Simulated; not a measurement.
# SrI₂: crystal structure

SrI₂ in the orthorhombic space group Pbca, with a = 7.700 Å, b = 14.698 Å and c = 8.100 Å. The picture shows the structure after relaxing cell and atoms with LDA.

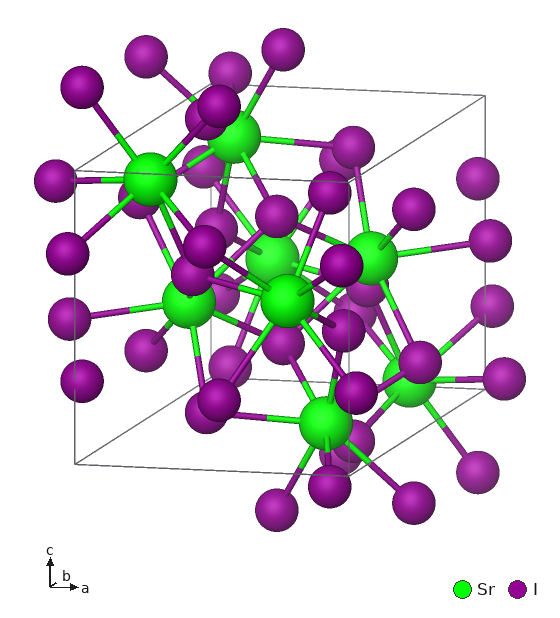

The frame is the conventional cell. Atoms beyond the cell are drawn where they complete the neighbours of those inside.

Each Sr has seven I neighbours, 3.21–3.33 Å away. The bonds link all atoms into one three-dimensional net.

The conventional cell holds 8 formula units in 916.8 Å³, which makes a density of 4.95 g/cm³.

The run (cell relaxation, LDA, SrI2, 24 atoms, k-mesh 3×2×3, cutoff 420 eV) took 4.1 min on 4 threads of Arm Neoverse V1, shared host.
